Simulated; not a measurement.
# Y_Zn in ZnS (F-43m), charge +1, part 2 of 2

One charge state (+1) of a substitutional impurity in ZnS (F-43m), run in a cell of 54 host atoms with 1 Zn taken out and 1 Y put in.

Plane-wave PAW DFT, r2SCAN; relaxation and single points of a defect supercell at fixed charge in a uniform background.

So far: Set-up; Geometry, r2SCAN.

## 3. Single point on the relaxed structure

Level of this step: plane-wave PAW DFT, r2SCAN; single point of a charged defect supercell on the structure relaxed with r2SCAN; PAW set soft_1.

The relaxed structure is kept and the sampling changed to a 2×2×2 shifted mesh. This run also reports how far each state near the gap is spread.

The sampling is now a 2×2×2 shifted mesh.

Input file qp1.point/input.yaml:

```yaml
crystal:
  checkpoint: "../qp1.relax.run"
  host: checkpoint
total_charge: 1
basis:
  ecutwfc: 500
  xc_grid: 2
hamiltonian:
  xc: r2scan
  pseudopotentials: { kind: paw, paw: { folder: soft_1 } }
kpoints:
  mp_grid: { grid: [2, 2, 2], shift: [0.5, 0.5, 0.5] }
scf:
  occupations: { method: fermi_dirac, width: 0.01 }
  max_iter: 60
output:
  forces: true
  eigenvalues: true
  charged_corrections:
    epsilon: 6.09
    static_epsilon: 9.21
    defect_position: [0.666667, 0.333333, 0.666667]
  eigenstates: { localisation: true }
  populations: true
  band_densities: [{ bands: [v1, v1] }, { bands: [c1, c1] }]
  write_density: true
  write_potential: true
  volumetric_format: npy
  elf: true
checkpoint:
  read: "../qp1.relax.run"
  write: "../qp1.point.run"
  compress: false
  write_wavefunctions: false
  write_every: 100000
```

Run with:

```bash
$ dft run input.yaml --threads 4 --pin off --max-ram 15073MiB --backend cpu --events-out ev --progress --plain --runs-dir out
```

Numbers of over 12 decimals in the logs are rounded to 6 here.

The program printed:

```text
[...]
crystal.checkpoint: the structure is that of <dir>, a `relax` run, at its step 7: its result, under r2scan at a charge of 1 e; 54 atoms read, 0 with a starting moment; crystal.structure_sha256 for this input is
[...]
Crystal: 54 atoms, lattice volume = 1057.178 Å³
Basis set: ecut = 500 eV, 26813 PW (Γ), exchange–correlation on 180×180×180 points (8 copies of the dense FFT grid, shifted against one another)
Bands: 296, of which v1, the nominal top of the filled ones, is band 242 counted from 1 (241 counted from 0)
Symmetry: 1 space group operations
[...]
k-points: 4 of 8 (time reversal used)
[...]
Stability of the state it starts from, as read at its close in the unpolarized treatment: not read negative (Ritz values of 1 − χ₀K, real part plus size of imaginary part, from 1.0 to 1.2, by its mixing steps under no symmetry)
[...]
SCF iter   8: F=-114846.311622 eV  HF=-114846.311622 eV  |F-HF|=7.83e-8  |Δ(HF+E_count)|=   7.42e-8  Δρ=2.99e-6  dr2=5.82e-8  dr2_τ=1.20e-9  ethr=2.07e-11  ⟨swp⟩=20.0  Hψ=14250  notcnv=0
SCF 1 converged in 8 iterations: F = -114846.311622 eV  dr2 = 5.82e-8
[...]
SCF converged after 8 iterations
Free energy (F): -114846.311622 eV
[...]
Internal energy: -114846.311622 eV  (E = F + TS)
E sigma→0 (E₀):  -114846.311622 eV
Fermi energy:    7.326529 eV
[...]
--- Forces (eV/Å), atoms counted from 1 ---
  atom   1  Zn     0.03050745     0.02224109     0.02984236
  atom   2  S     -0.03057280     0.01940524    -0.03515825
  [... 19 atoms left out ...]
  atom  22  S     -0.01454116    -0.01657424    -0.01654467
  [... 1 atom left out ...]
  atom  24  S      0.02410041     0.02140872     0.02102002
  atom  25  Zn     0.03067398     0.00771716     0.02308043
  [... 2 atoms left out ...]
  atom  28  S      0.02430355     0.01997686     0.02174466
  atom  29  Zn     0.02899653     0.02798784     0.02774626
  [... 5 atoms left out ...]
  atom  35  Zn     0.03090069     0.02347369     0.00720994
  [... 4 atoms left out ...]
  atom  40  S      0.02160254     0.02463869     0.02471992
  atom  41  Zn     0.02842114     0.03007314     0.02874567
  [... 3 atoms left out ...]
  atom  45  Zn     0.02718514     0.02843593     0.02939167
  [... 1 atom left out ...]
  atom  47  Y     -0.09899750    -0.09518748    -0.09673602
  [... 7 atoms left out ...]
  max |Σ_I F_I| component: 6.11e-4 eV/Å
--- Charged-cell corrections in eV (Makov–Payne, q = +1.000 e, ε = 6.090 of the electrons, 9.210 with the ions) ---
[...]
E_corr1          = +0.335193  (monopole, q²α_M/2εL)
  F Makov-Payne    = n/a  (the rows are of the electrons' constant alone; dft place-levels tells what screens the charge)
[...]
--- Band table (eV) ---
[...]
[... further k-points left out ...]
--- Löwdin populations: 54 sites ---
  site symbol       q [e]
     0     Zn     10.6709
     1      S      7.1179
  [... 19 atoms left out ...]
    21      S      6.9243
  [... 1 atom left out ...]
    23      S      6.9222
    24     Zn     10.6656
  [... 2 atoms left out ...]
    27      S      6.9221
    28     Zn     10.6660
  [... 5 atoms left out ...]
    34     Zn     10.6656
  [... 4 atoms left out ...]
    39      S      6.9222
    40     Zn     10.6660
  [... 3 atoms left out ...]
    44     Zn     10.6660
  [... 1 atom left out ...]
    46      Y     10.2134
  [... 7 atoms left out ...]
  spilling = 0.010211 (of n_electrons = 484.000000)
--- Band densities, each state counted as filled ---
  window                                       electrons  max residual (eV)  cut levels
  bands: [v1, v1]                               2.000000             3.4e-9           1
  bands: [c1, c1]                               2.000000             3.0e-4           0
```

It took 3.4 min on 4 threads of Intel Xeon Platinum 8259CL at 2.50GHz (Skylake/Cascade Lake), shared host; peak memory 7.2 GiB; 13 min of CPU time.

Reading the cycles: dr2 is the Hartree energy of the density residual (eV), the measure of convergence; HF is the Harris–Foulkes estimate of the energy, which meets the free energy F at convergence.

Under r2SCAN at a 2×2×2 shifted mesh the largest force component on this structure is 0.10 eV/Å.

States next to the filling edge at the first k-point, on the run's own zero (eigenstates.tsv). The participation number counts the atoms that a state is spread over, of 54; bands count from 0.

```tsv
spin	band	energy (eV)	occupation	participation	largest share on	share
both	236	5.111	2.00	35.4	S2	0.04
both	237	5.224	2.00	41.4	S14	0.05
both	238	5.290	2.00	41.3	S34	0.04
both	239	5.291	2.00	41.3	S32	0.04
both	240	5.693	2.00	38.0	S8	0.04
both	241	5.693	2.00	38.0	S50	0.04
both	242	8.953	0.00	52.5	Zn7	0.02
both	243	9.218	0.00	3.7	Y47	0.50
both	244	9.218	0.00	3.7	Y47	0.50
both	245	9.448	0.00	11.9	Y47	0.25
both	246	9.622	0.00	9.3	Y47	0.30
```

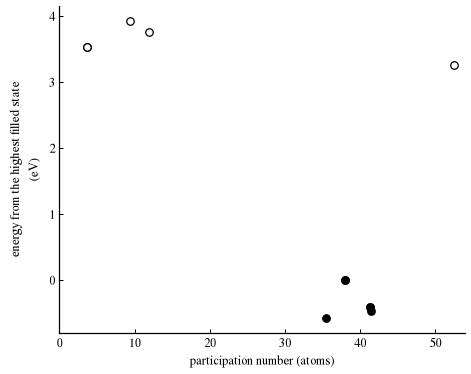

States next to the filling edge at the first k-point: energy against spread. Filled marks are occupied, open marks empty.

Under r2SCAN at the first k-point of a 2×2×2 shifted mesh, the highest filled state is spread over 38 of 54 atoms, and the lowest empty one, 3.26 eV above it, is spread over 52 of 54 atoms.

Valence electrons by atom (Löwdin), nearest atoms first, with the excess over far atoms of the same element, which can also hold differences between inequivalent host sites (the log counts sites from 0):

```tsv
atom	distance from the centre (Å)	electrons	excess
Y47	0.11	10.213	-
S22	2.47	6.924	-0.197
S28	2.59	6.922	-0.199
S24	2.59	6.922	-0.199
S40	2.59	6.922	-0.199
Zn29	3.86	10.666	-0.005
Zn45	3.86	10.666	-0.005
Zn41	3.87	10.666	-0.005
```

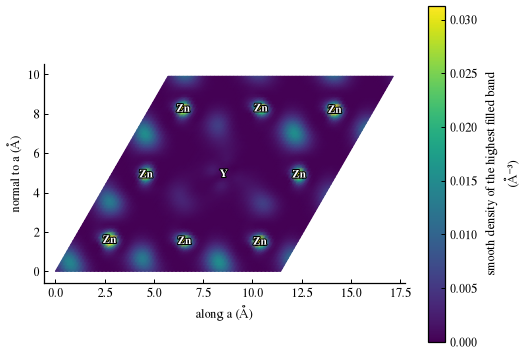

Smooth density of the highest filled band in the ac plane at fractional y = 0.333, through the centre, with atoms of Zn and Y within 0.45 Å of it.

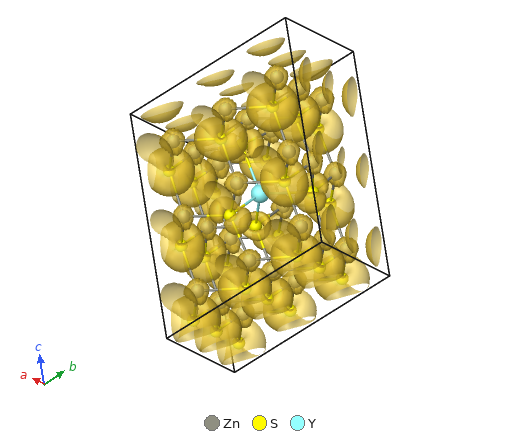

Surface of smooth density of the highest filled band = 0.0038 Å⁻³, which holds about 70 % of the integral of its size.

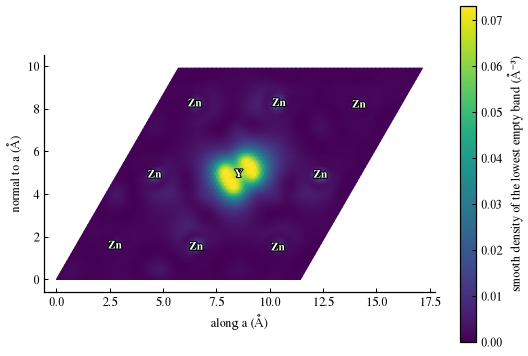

Smooth density of the lowest empty band in the ac plane at fractional y = 0.333, through the centre, with atoms of Zn and Y within 0.45 Å of it.

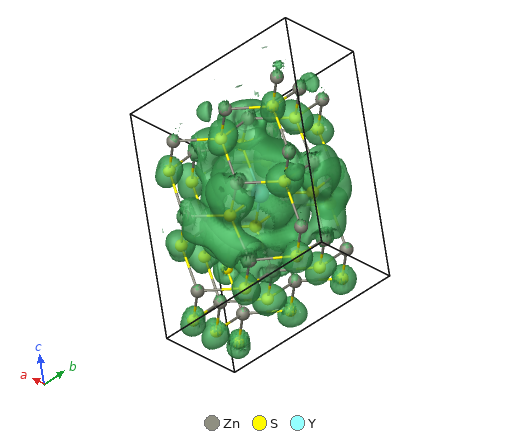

Surface of smooth density of the lowest empty band = 0.002 Å⁻³, which holds about 70 % of the integral of its size.

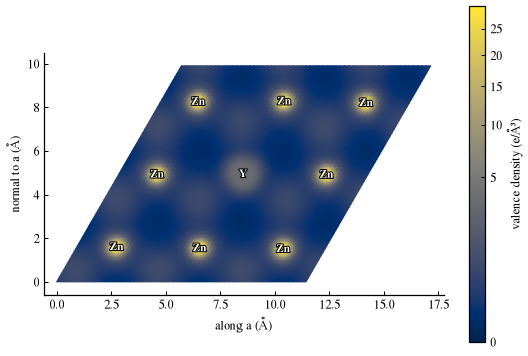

Valence density in the ac plane at fractional y = 0.333, through the centre, with atoms of Zn and Y within 0.45 Å of it. It is the smooth field of the valence electrons, not physical close to the nuclei. The colour scale is stretched toward low values.

From the caveats of place-levels on the r2SCAN run of this state at a 2×2×2 shifted mesh, each cut to its opening words:

- charge +1: it parts from the run at its places by a charge that spreads by about 2.1 Å along one vector (1.6 Å or more is wide), by its potential at epsilon 6.09, taken [...]

## 4. Outcome

| Quantity | Value |
| --- | --- |
| charge | +1 |
| total moment | none, the run has no spin polarisation |
| energy gained in the first finished relaxation of this state as set up | 1.94 eV, from the randomly displaced start |
| largest displacement from the ideal sites | 0.26 Å |
| neighbours of Y47 | S 2.56, S 2.56, S 2.56, S 2.58, Zn 3.81, Zn 3.81, Zn 3.81 Å |
| move of Y47 off its site | 0.11 Å |
| highest filled state at the first k-point | spread over 38 of 54 atoms |
| lowest empty state at the first k-point | 3.26 eV above it, spread over 52 of 54 atoms |

**Reading.** At charge +1 the cell relaxes by 1.94 eV from its start (a figure that depends in part on that start) in its first finished relaxation; after the last one (r2SCAN) atoms stand up to 0.26 Å from the ideal sites; at the first k-point the highest filled state is spread over 38 of 54 atoms and the lowest empty one lies 3.26 eV above it. place-levels (r2SCAN) holds charge +1 at 0 μB, and puts (+1/0) at 2.70 eV (with band filling) above the valence top, with a gap of 2.70 eV. The energy fell by 1.936 eV from the randomly displaced start; against the sites as typed, S24 ends farthest off, by 0.26 Å, once the mean shift is taken out. Against a neutral run at the same places, place-levels reads the difference in charge as wide (2.11 Å where it is widest against the cell, wide from 1.62 Å); the carrier so read can be that of either run. Keep in mind: r2SCAN makes the gap too small and tends to spread out bound carriers.

[Logs are printed without paths, hosts, clocks, repeated set-up lines and the standing remarks that a program may print on its own settings, such as how far it seeks lower states.]

[Hosts, paths, dates, database ids (printed as entryN), source tags and the programs' standing remarks are cut or masked in the printed files.]

[A defect's name tells the site on which it was built; relaxed atoms can leave that site.]

[For some hosts the program warned that the k-mesh of the response run may be too coarse for force constants and the static dielectric constant; such warnings are not shown here.]
